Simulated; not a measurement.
# Charge state 0 of H_i (bond centre, by O) in Li2O (Fm-3m), part 2 of 2

Wanted: the geometry of H_i (bond centre, by O) at charge 0 in Li2O (Fm-3m), and the states that it brings. We take a cell of 81 host atoms with 1 H put in.

Plane-wave PAW DFT, PBEsol; relaxation and single points of a defect supercell.

So far: The structure; Geometry, PBEsol.

## (2) Geometry, PBEsol (continued)

Level of this step: plane-wave PAW DFT, PBEsol; relaxation of all atoms of a defect supercell; PAW set soft_1.

Step by step:

```csv
step,energy less that of the first step (eV),largest force component (eV/Å)
1,0.0000,6.2155
2,-1.6901,3.7384
3,-3.1565,1.7935
4,-3.6241,0.6928
5,-3.7743,0.2911
6,-3.8681,0.3618
7,-3.9701,0.5621
8,-4.0843,0.5689
9,-4.2205,0.5593
10,-4.3698,0.5166
11,-4.5071,0.4079
12,-4.5831,0.1512
13,-4.5944,0.0097
14,-4.5944,0.0096
```

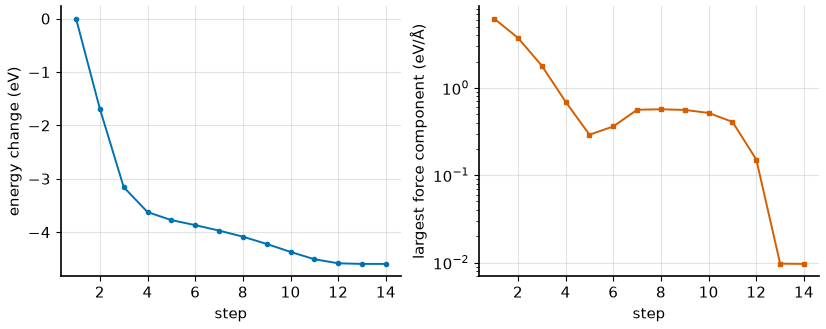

Energy and largest force along the relaxation.

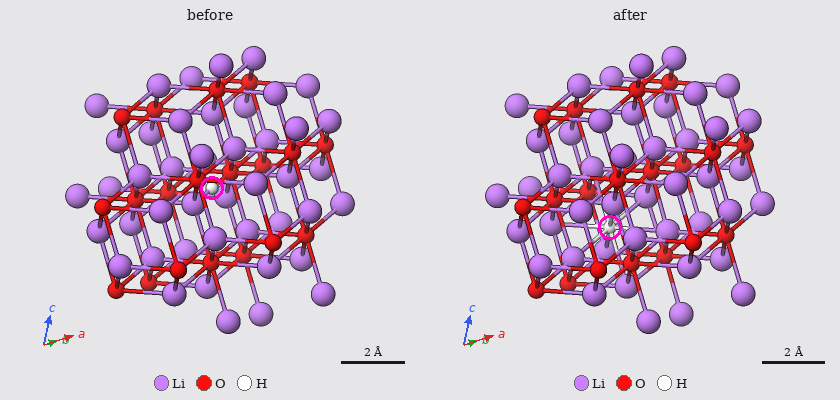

Before and after: the atoms that start within 5 Å of the centre. H82, which moves most, is ringed if it is among them.

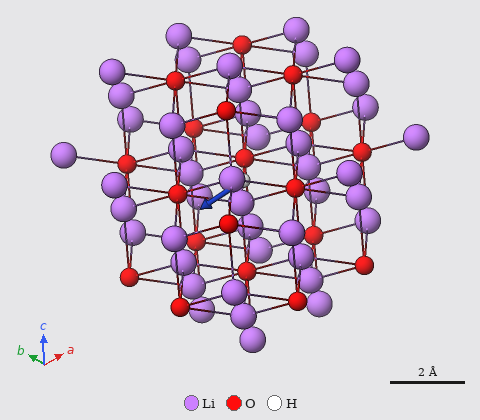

Displacements in the relaxation from the typed sites near the centre, scaled, the mean shift taken out; the longest in the cell stands for 1.87 Å.

The atoms that moved most (Å, from the sites as typed, ahead of the random displacement, the mean shift of all atoms taken out):

| atom | dx | dy | dz | length |
| --- | --- | --- | --- | --- |
| H82 | 0.564 | -1.690 | 0.564 | 1.868 |
| O72 | -0.006 | 0.067 | -0.006 | 0.068 |
| O69 | -0.053 | 0.020 | -0.008 | 0.057 |
| O45 | -0.008 | 0.021 | -0.053 | 0.057 |
| O78 | -0.007 | 0.022 | 0.039 | 0.045 |
| O54 | 0.039 | 0.022 | -0.007 | 0.045 |
| Li62 | -0.008 | 0.031 | -0.008 | 0.033 |
| Li71 | -0.003 | 0.031 | -0.003 | 0.032 |

The largest force component ends at 0.0096 eV/Å, within the tolerance of 0.02 eV/Å. The energy fell by 4.59 eV, counted from the randomly displaced start.

Neighbours of H82 at the end:

```csv
atom,distance (Å)
Li31,1.977
Li40,1.977
Li68,1.978
Li44,1.978
Li41,1.980
Li37,1.984
Li13,1.984
Li50,1.985
```

## (3) Single point

Defect states can disperse in a cell of this size, so the energy is taken again at a 2×2×2 shifted mesh, on the relaxed structure. This run also reports how far each state near the gap is spread, and the spin density at the nuclei.

The sampling is now a 2×2×2 shifted mesh.

File q0_M1.point/input.yaml:

```yaml
crystal:
  checkpoint: "../q0_M1.relax.run"
  host: checkpoint
basis:
  ecutwfc: 420
  xc_grid: 2
hamiltonian:
  xc: pbesol
  pseudopotentials: { kind: paw, paw: { folder: soft_1 }, xc_functional: pbe }
kpoints:
  mp_grid: { grid: [2, 2, 2], shift: [0.5, 0.5, 0.5] }
magnetization:
  spin_polarized: true
  initial_magnetization: 1
  spin_locking: { lock_magnetization: hard }
scf:
  occupations: { method: fermi_dirac, width: 0.01 }
  max_iter: 80
output:
  forces: true
  eigenvalues: true
  charged_corrections:
    epsilon: 2.94
    static_epsilon: 7.44
    defect_position: [0.625, 0.291667, 0.625]
  eigenstates: { localisation: true }
  populations: true
  efg: {}
checkpoint:
  read: "../q0_M1.relax.run"
  write: "../q0_M1.point.run"
  compress: false
  write_wavefunctions: false
  write_every: 100000
```

On the command line:

```console
$ dft run input.yaml --threads 4 --pin off --max-ram 7536MiB --backend cpu --events-out ev --progress --plain --runs-dir out
```

Numbers of over 12 decimals in the logs are rounded to 6 here.

Log:

```text
[...]
crystal.checkpoint: the structure is that of <dir>, a `relax` run, at its step 14: its result, under pbesol at a charge of 0 e; 82 atoms read, 0 with a starting moment; crystal.structure_sha256 for this input is
[...]
Crystal: 82 atoms, lattice volume = 647.690 Å³
Basis set: ecut = 420 eV, 12627 PW (Γ), exchange–correlation on 144×144×144 points (8 copies of the dense FFT grid, shifted against one another)
Bands: 245, of which v1, the nominal top of the filled ones, is band 163 counted from 1 (162 counted from 0)
Symmetry: 1 space group operations
[...]
k-points: 4 of 8 (time reversal used)
[...]
Starting moments: Σ|m| = 1 μB on 82 of 82 sites; this step starts from the density that it was given
[...]
SCF iter   7: F=-26200.305996 eV  HF=-26200.305996 eV  |F-HF|=1.56e-9  |Δ(HF+E_count)|=   3.40e-8  Δρ=5.31e-7 (↑5.31e-7 ↓4.16e-7)  dr2=3.72e-9  dr2_m=4.00e-10  M=1.000 μB ∫|m|=1.085 μB  ethr=3.08e-11  ⟨swp⟩=17.2  Hψ=11735  notcnv=0
SCF 1 converged in 7 iterations: F = -26200.305996 eV  dr2 = 3.72e-9
[...]
SCF converged after 7 iterations
Stability checked in part: among states of this total moment the steps that led to this state did not find it unstable. No probe was made; neither looks for a lower state of another moment (fixed_total_moment; see scf.lower_state_search)
Magnetization: 1.0000 μB (163.0000 up, 162.0000 down)
Absolute magnetization: 1.0827 μB (∫|ρ↑−ρ↓|, with the PAW one-centre terms)
[...]
Per-site moments (μB) at R_I (Å): [(6.0366100967967634e-5, 0.817457), (-1.2070446107256583e-5, 0.817357), (0.000293155, 0.816137), [... 79 left out ...]
Free energy (F): -26200.305996 eV
[...]
Internal energy: -26200.305996 eV  (E = F + TS)
E sigma→0 (E₀):  -26200.305996 eV
Fermi energy:    4.544137 (↑ 6.109105, ↓ 4.007668) eV
[...]
--- Forces (eV/Å), atoms counted from 1 ---
  atom   1  Li     0.01240608     0.01091946     0.01192396
  atom   2  Li    -0.01059480    -0.01297987    -0.01096881
  [... 28 atoms left out ...]
  atom  31  Li     0.01643190     0.00636544     0.01557774
  [... 2 atoms left out ...]
  atom  34  Li     0.01314512     0.01200337     0.01248877
  [... 5 atoms left out ...]
  atom  40  Li     0.00525752     0.00520852     0.00412220
  [... 3 atoms left out ...]
  atom  44  Li    -0.01750125    -0.01579909    -0.00560236
  [... 13 atoms left out ...]
  atom  58  Li     0.01282859     0.01136802     0.01255537
  [... 3 atoms left out ...]
  atom  62  Li    -0.01028254    -0.01639209    -0.00972453
  atom  63  O     -0.00091968     0.00301344    -0.00102029
  [... 4 atoms left out ...]
  atom  68  Li    -0.00529211    -0.01452200    -0.01586366
  [... 3 atoms left out ...]
  atom  72  O     -0.00309798     0.01259249    -0.00275880
  [... 9 atoms left out ...]
  atom  82  H      0.00236718    -0.00983586     0.00199542
  max |Σ_I F_I| component: 1.43e-6 eV/Å
--- PAW observables at the nuclei: V_zz in 10²¹ V/m², potentials from the cell's mean, atoms counted from 1 ---
  [... 60 lines on atoms farther from the defect left out ...]
  atom  31  Li V_zz =    -0.044988   η = 0.0963   by run symmetry: allowed
            electrostatic potential = -166.768452 V   contact ρ = 93.216932 e/Å³   contact ρ_s (e/Å³): all electrons -0.014967, valence -0.014584
  [... 4 lines on atoms farther from the defect left out ...]
  atom  34  Li V_zz =    +0.008298   η = 0.1268   by run symmetry: allowed
[...]
atom  40  Li V_zz =    -0.041894   η = 0.0126   by run symmetry: allowed
[...]
atom  44  Li V_zz =    -0.044988   η = 0.0967   by run symmetry: allowed
[...]
atom  58  Li V_zz =    +0.008251   η = 0.1339   by run symmetry: allowed
[...]
atom  62  Li V_zz =    +0.007741   η = 0.8033   by run symmetry: allowed
[...]
atom  63  O  V_zz =    +0.013816   η = 0.3835   by run symmetry: allowed
[...]
atom  68  Li V_zz =    -0.044818   η = 0.0810   by run symmetry: allowed
[...]
atom  72  O  V_zz =    +0.815537   η = 0.0255   by run symmetry: allowed
[...]
atom  82  H  V_zz =    +0.002894   η = 0.1553   by run symmetry: allowed
[...]
--- Band table (eV; the first three rows and the last of 8) ---
[...]
[... further k-points left out ...]
--- Löwdin populations: 82 sites ---
  site symbol       q [e]    m [muB]
     0     Li      2.2840     0.0004
     1     Li      2.2824    -0.0000
  [... 28 atoms left out ...]
    30     Li      2.2871    -0.0010
  [... 2 atoms left out ...]
    33     Li      2.2816     0.0001
  [... 5 atoms left out ...]
    39     Li      2.2872    -0.0010
  [... 3 atoms left out ...]
    43     Li      2.2871    -0.0010
  [... 13 atoms left out ...]
    57     Li      2.2816     0.0001
  [... 3 atoms left out ...]
    61     Li      2.2817     0.0002
    62      O      7.2709    -0.0000
  [... 4 atoms left out ...]
    67     Li      2.2871    -0.0010
  [... 3 atoms left out ...]
    71      O      7.2459     0.0761
  [... 9 atoms left out ...]
    81      H      1.2247     0.5314
  spilling = 0.013184 (of n_electrons = 325.000000)
```

Wall time 49 s (4 threads of Intel Xeon 6975P-C (Granite Rapids), shared host); peak memory 3.5 GiB.

The column dr2 measures how far the density is from self-consistency, as an energy; F and HF (Harris–Foulkes) agree once it is small.

Under PBEsol at a 2×2×2 shifted mesh the largest force component on this structure is 0.02 eV/Å.

States next to the filling edge at the first k-point, on the run's own zero (eigenstates.tsv). The participation number counts the atoms that a state is spread over, of 82; bands count from 0.

| spin | band | energy (eV) | occupation | participation | largest share on | share |
| --- | --- | --- | --- | --- | --- | --- |
| down | 156 | 2.643 | 1.00 | 25.9 | O24 | 0.06 |
| down | 157 | 2.716 | 1.00 | 36.2 | O3 | 0.04 |
| down | 158 | 2.720 | 1.00 | 35.5 | O12 | 0.04 |
| down | 159 | 2.720 | 1.00 | 35.5 | O9 | 0.04 |
| down | 160 | 2.931 | 1.00 | 34.3 | O42 | 0.03 |
| down | 161 | 2.931 | 1.00 | 34.3 | O81 | 0.03 |
| down | 162 | 5.078 | 0.00 | 5.0 | H82 | 0.42 |
| down | 163 | 8.523 | 0.00 | 73.3 | Li1 | 0.02 |
| down | 164 | 8.563 | 0.00 | 76.0 | Li46 | 0.02 |
| down | 165 | 8.563 | 0.00 | 76.0 | Li64 | 0.02 |
| down | 166 | 8.773 | 0.00 | 75.5 | Li2 | 0.02 |
| up | 157 | 2.696 | 1.00 | 31.4 | O3 | 0.06 |
| up | 158 | 2.699 | 1.00 | 34.7 | O9 | 0.04 |
| up | 159 | 2.699 | 1.00 | 34.7 | O12 | 0.04 |
| up | 160 | 2.910 | 1.00 | 33.4 | O3 | 0.04 |
| up | 161 | 2.910 | 1.00 | 33.4 | O66 | 0.04 |
| up | 162 | 3.945 | 1.00 | 6.6 | H82 | 0.33 |
| up | 163 | 8.520 | 0.00 | 73.4 | Li1 | 0.02 |
| up | 164 | 8.557 | 0.00 | 76.0 | Li46 | 0.02 |
| up | 165 | 8.557 | 0.00 | 76.0 | Li64 | 0.02 |
| up | 166 | 8.754 | 0.00 | 75.5 | Li2 | 0.02 |
| up | 167 | 9.097 | 0.00 | 78.2 | Li47 | 0.02 |

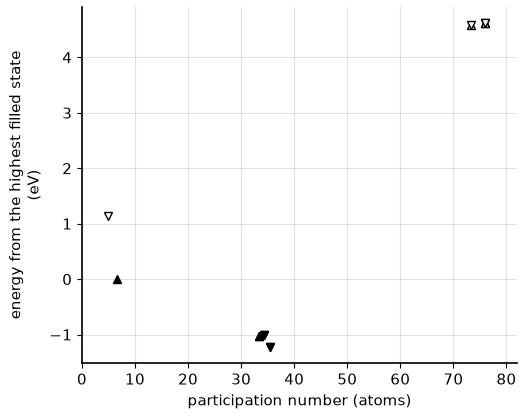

States next to the filling edge at the first k-point: energy against spread. Filled marks are occupied, open marks empty; triangles up and down are the spins.

Under PBEsol at the first k-point of a 2×2×2 shifted mesh, the highest filled state is spin up, spread over 7 of 82 atoms, and the lowest empty one, 1.13 eV above it, is spin down, spread over 5 of 82 atoms.

Löwdin populations of the atoms near the centre, and their excess over far atoms of the same element, which can also hold differences between inequivalent host sites (the log counts sites from 0):

```csv
atom,distance from the centre (Å),electrons,excess
Li31,0.99,2.287,0.005
O72,1.03,7.246,-0.025
H82,1.87,1.225,-
Li68,1.89,2.287,0.005
Li44,1.89,2.287,0.005
Li62,1.93,2.282,-0.001
Li40,2.48,2.287,0.005
O63,2.50,7.271,0.000
```

The largest moments in the atoms' spheres: H82 0.42, O72 0.07, O69 0.07, O45 0.07, O78 0.07, O54 0.07 μB.

Contact couplings A = (2/3) μ0 ge μB gN μN ρs / (2S h), for each element's most abundant magnetic isotope:

```csv
atom,isotope,distance from the centre (Å),contact spin density (e/Å³),A (MHz)
H82,1H,1.87,1.44,951.1
O72,17O,1.03,0.256,-23.0
O69,17O,2.51,0.252,-22.7
O45,17O,2.52,0.252,-22.6
O78,17O,3.41,0.251,-22.5
O54,17O,3.41,0.250,-22.5
O51,17O,4.11,0.248,-22.2
Li31,7Li,0.99,-0.0150,-3.9
Li68,7Li,1.89,-0.0149,-3.8
Li44,7Li,1.89,-0.0149,-3.8
```

## (4) One more run at this charge

The first relaxation is repeated from undisplaced atoms, with a change in its input.

File q0_M1.try0/input.yaml:

```yaml
crystal:
  lattice:
    - [0.0, 6.86718926, 6.86718926]
    - [6.86718926, 0.0, 6.86718926]
    - [6.86718926, 6.86718926, 0.0]
  atoms:
    - { symbol: Li, position: [0.25, 0.25, 0.25] }
    - { symbol: Li, position: [0.08333333, 0.08333333, 0.08333333] }
[... 28 atom lines left out ...]
    - { symbol: Li, position: [0.58333333, 0.25, 0.58333333] }
[... 2 atom lines left out ...]
    - { symbol: Li, position: [0.58333333, 0.25, 0.91666667] }
[... 5 atom lines left out ...]
    - { symbol: Li, position: [0.58333333, 0.58333333, 0.58333333] }
[... 3 atom lines left out ...]
    - { symbol: Li, position: [0.41666667, 0.41666667, 0.75] }
    - { symbol: O, position: [0.33333333, 0.33333333, 0.66666667] }
[... 12 atom lines left out ...]
    - { symbol: Li, position: [0.91666667, 0.25, 0.58333333] }
[... 3 atom lines left out ...]
    - { symbol: Li, position: [0.75, 0.08333333, 0.75] }
    - { symbol: O, position: [0.66666667, 0.0, 0.66666667] }
[... 4 atom lines left out ...]
    - { symbol: Li, position: [0.75, 0.41666667, 0.41666667] }
    - { symbol: O, position: [0.66666667, 0.33333333, 0.33333333] }
[... 2 atom lines left out ...]
    - { symbol: O, position: [0.66666667, 0.33333333, 0.66666667] }
[... 9 atom lines left out ...]
    - { symbol: H, position: [0.625, 0.291667, 0.625] }
  host:
    repeats: [3, 3, 3]
    atoms:
      - { symbol: Li, position: [0.75, 0.75, 0.75] }
      - { symbol: Li, position: [0.25, 0.25, 0.25] }
      - { symbol: O, position: [0.0, 0.0, 0.0] }
basis:
  ecutwfc: 420
  xc_grid: 2
hamiltonian:
  xc: pbesol
  pseudopotentials: { kind: paw, paw: { folder: soft_1 }, xc_functional: pbe }
kpoints:
  mp_grid: { grid: [1, 1, 1], shift: [0.25, 0.25, 0.25] }
magnetization:
  spin_polarized: true
  initial_magnetization: 1
  spin_locking: { lock_magnetization: hard }
scf:
  occupations: { method: fermi_dirac, width: 0.01 }
  max_iter: 80
output:
  forces: true
  charged_corrections:
    epsilon: 2.94
    static_epsilon: 7.44
    defect_position: [0.625, 0.291667, 0.625]
relax:
  f_tol: 0.02
  max_steps: 40
  escape_saddle: false
```

Log:

```text
[...]
Warning: the atoms were moved onto the symmetric positions of the space group found under crystal.symmetry.tolerance 1.0e-5 (fractional; [...]
[...]
Crystal: 82 atoms, lattice volume = 647.690 Å³
Basis set: ecut = 420 eV, 12627 PW (Γ), exchange–correlation on 144×144×144 points (8 copies of the dense FFT grid, shifted against one another)
Bands: 245, of which v1, the nominal top of the filled ones, is band 163 counted from 1 (162 counted from 0)
Symmetry: 6 space group operations
[...]
k-points: 1
[...]
Starting moments: Σ|m| = 1 μB on 82 of 82 sites
[...]
SCF iter   1: F=—  HF=-26194.272794 eV  |F-HF|=—  |Δ(HF+E_count)|=         —  Δρ=2.68e-2 (↑2.38e-2 ↓2.68e-2)  dr2=1.10e1  dr2_m=2.93e-2  M=1.000 μB ∫|m|=1.001 μB  β_m=0.30  ethr=3.10e-3  ⟨swp⟩=5.0  Hψ=1860  notcnv=0  defer=96
[...]
SCF iter   9: F=-26195.454755 eV  HF=-26195.454755 eV  |F-HF|=5.36e-7  |Δ(HF+E_count)|=   5.65e-7  Δρ=7.29e-6 (↑6.91e-6 ↓7.29e-6)  dr2=9.56e-7  dr2_m=2.69e-8  M=1.000 μB ∫|m|=1.093 μB  ethr=1.41e-9  ⟨swp⟩=3.0  Hψ=1040  notcnv=0
SCF 1 converged in 9 iterations: F = -26195.454755 eV  dr2 = 9.56e-7
[...]
relax step   1: F+E_penalty+E_count = -26195.45475485 eV  Δ(F+E_penalty+E_count) = +0.000e0 eV  max|allowed force component| = 6.741e0 eV/Å  Δτ_max = 0.0000 Å  (9 SCF iters, dr2 threshold 1.00e-5 eV, accepted)
[...]
relax step   2: F+E_penalty+E_count = -26197.03023729 eV  Δ(F+E_penalty+E_count) = -1.575e0 eV  max|allowed force component| = 4.063e0 eV/Å  Δτ_max = 0.1218 Å  (6 SCF iters, dr2 threshold 1.00e-4 eV, accepted)
[...]
relax step   5: F+E_penalty+E_count = -26198.98085332 eV  Δ(F+E_penalty+E_count) = -7.933e-4 eV  max|allowed force component| = 7.356e-1 eV/Å  Δτ_max = 0.1389 Å  (7 SCF iters, dr2 threshold 8.08e-6 eV, accepted)
[...]
relax step  10: F+E_penalty+E_count = -26199.04620806 eV  Δ(F+E_penalty+E_count) = -7.126e-5 eV  max|allowed force component| = 2.962e-3 eV/Å  Δτ_max = 0.0046 Å  (6 SCF iters, accepted)
NSCF: frozen V_eff on 1 k-points
[...]
SCF converged after 6 iterations
[...]
Magnetization: 1.0000 μB (163.0000 up, 162.0000 down)
Absolute magnetization: 1.0442 μB (∫|ρ↑−ρ↓|, with the PAW one-centre terms)
[...]
Per-site moments (μB) at R_I (Å): [(0.000308469, 0.815778), (0.00035366, 0.807656), (0.000456382, 0.806877), [... 79 left out ...]
Free energy (F): -26199.046208 eV
[...]
Internal energy: -26199.046208 eV  (E = F + TS)
E sigma→0 (E₀):  -26199.046208 eV
Fermi energy:    7.359882 (↑ 7.682973, ↓ 5.387190) eV
[...]
--- Forces (eV/Å), atoms counted from 1 ---
  atom   1  Li    -0.00050015    -0.00011543    -0.00050015
  atom   2  Li     0.00063011    -0.00060617     0.00063011
  [... 28 atoms left out ...]
  atom  31  Li     0.00052673     0.00052673     0.00052673
  [... 2 atoms left out ...]
  atom  34  Li     0.00101428     0.00101428    -0.00155410
  [... 5 atoms left out ...]
  atom  40  Li     0.00101428    -0.00155410     0.00101428
  [... 3 atoms left out ...]
  atom  44  Li    -0.00011452    -0.00112136    -0.00112136
  [... 13 atoms left out ...]
  atom  58  Li    -0.00155410     0.00101428     0.00101428
  [... 3 atoms left out ...]
  atom  62  Li    -0.00112136    -0.00011452    -0.00112136
  [... 5 atoms left out ...]
  atom  68  Li    -0.00112136    -0.00112136    -0.00011452
  atom  69  O      0.00112550     0.00112550    -0.00296231
  [... 2 atoms left out ...]
  atom  72  O     -0.00082890    -0.00082890    -0.00082890
[...]
atom  82  H      0.00053972     0.00053972     0.00053972
  max |Σ_I F_I| component: 2.66e-6 eV/Å
--- Band table (eV) ---
[...]
--- Relaxed structure (10 steps of the walk, 10 accepted, 0 SCFs on fresh bases) ---
  F+E_penalty+E_count = -26199.04620806 eV   max|allowed force component| = 2.962e-3 eV/Å
  atoms:
    - { symbol: Li, position: [0.249341, 0.249215, 0.249341] }
    - { symbol: Li, position: [0.084950, 0.080962, 0.084950] }
[...]
- { symbol: Li, position: [0.564178, 0.230844, 0.564178] }
[...]
- { symbol: Li, position: [0.585538, 0.252205, 0.922708] }
[...]
- { symbol: Li, position: [0.585538, 0.589375, 0.585538] }
[...]
- { symbol: Li, position: [0.407196, 0.417162, 0.750495] }
[...]
- { symbol: Li, position: [0.922708, 0.252205, 0.585538] }
    [... 3 atoms left out ...]
    - { symbol: Li, position: [0.750495, 0.073863, 0.750495] }
    [... 5 atoms left out ...]
    - { symbol: Li, position: [0.750495, 0.417162, 0.407196] }
    - { symbol: O, position: [0.665421, 0.332087, 0.325621] }
    [... 2 atoms left out ...]
    - { symbol: O, position: [0.685666, 0.352333, 0.685666] }
    [... 9 atoms left out ...]
    - { symbol: H, position: [0.640285, 0.306951, 0.640285] }
```

The job ended after 53 s (4 threads; peak memory 2 GiB).

The change under test: symmetric start. Keys that steer the run, such as step limits, occupations and the start, can differ too, as the input shows.

The steps of the relaxation:

| step | energy less that of the first step (eV) | largest force component (eV/Å) |
| --- | --- | --- |
| 1 | 0.0000 | 6.7412 |
| 2 | -1.5755 | 4.0632 |
| 3 | -3.0781 | 1.2135 |
| 4 | -3.5253 | 0.3302 |
| 5 | -3.5261 | 0.7356 |
| 6 | -3.5904 | 0.0285 |
| 7 | -3.5904 | 0.0283 |
| 8 | -3.5913 | 0.0254 |
| 9 | -3.5914 | 0.0208 |
| 10 | -3.5915 | 0.0030 |

The run keeps the 6 symmetry operations that it works with, so distortions that break them were not tested.

The atoms that moved most (Å):

```csv
atom,dx,dy,dz,length
Li31,-0.263,-0.263,-0.263,0.456
O72,0.261,0.261,0.261,0.452
H82,0.210,0.210,0.210,0.364
Li71,0.145,0.145,0.145,0.251
O69,-0.062,-0.062,-0.017,0.089
O45,-0.017,-0.062,-0.062,0.089
O63,-0.062,-0.017,-0.062,0.089
Li44,0.007,-0.062,-0.062,0.087
```

With the change (symmetric start) the relaxation ends 0.922 eV above the first.

The relaxation ends 44 meV an atom lower, with a largest force component of 0.0030 eV/Å.

## (5) Outcome

| Property | Result |
| --- | --- |
| charge | 0 |
| total moment | 1.00 μB, locked in the input |
| energy gained in the first finished relaxation of this state as set up | 4.59 eV, from the start as set up |
| largest displacement from the places given at the start | 1.87 Å |
| neighbours of H82 | Li 1.98, Li 1.98, Li 1.98, Li 1.98, Li 1.98, Li 1.98, Li 1.98, Li 1.98 Å |
| highest filled state at the first k-point | spin up, spread over 7 of 82 atoms |
| lowest empty state at the first k-point | 1.13 eV above it, spin down, spread over 5 of 82 atoms |
| largest moment in an atom's sphere | 0.42 μB on H82 |
| largest contact hyperfine coupling | 951 MHz (1H, H82) |

**Reading.** At charge 0 the cell relaxes by 4.59 eV from its start (a figure that depends in part on that start) in its first finished relaxation; after the last one (PBEsol) atoms stand up to 1.87 Å from the places given at the start; at the first k-point the highest filled state is spread over 7 of 82 atoms and the lowest empty one lies 1.13 eV above it. place-levels (PBEsol) holds charge 0 at 1 μB, and puts (+1/0) at 3.15 eV (no change of the lowest state) and (0/−1) at 2.12 eV (no change of the lowest state) above the valence top, with a gap of 4.88 eV. The energy fell by 4.594 eV from the randomly displaced start; against the sites as typed, H82 ends farthest off, by 1.87 Å, once the mean shift is taken out. H82 ends 1.87 Å from where it was put, so the defect's name tells the start alone. With the change (symmetric start) the relaxation ends 0.922 eV above the first. Limits: PBEsol makes the gap too small and tends to spread out bound carriers.

[Logs are printed without paths, hosts, clocks, repeated set-up lines and the standing remarks that a program may print on its own settings, such as how far it seeks lower states.]

[Hosts, paths, dates, database ids (printed as entryN), source tags and the programs' standing remarks are cut or masked in the printed files.]

[A defect's name tells the site on which it was built; relaxed atoms can leave that site.]

[For some hosts the program warned that the k-mesh of the response run may be too coarse for force constants and the static dielectric constant; such warnings are not shown here.]
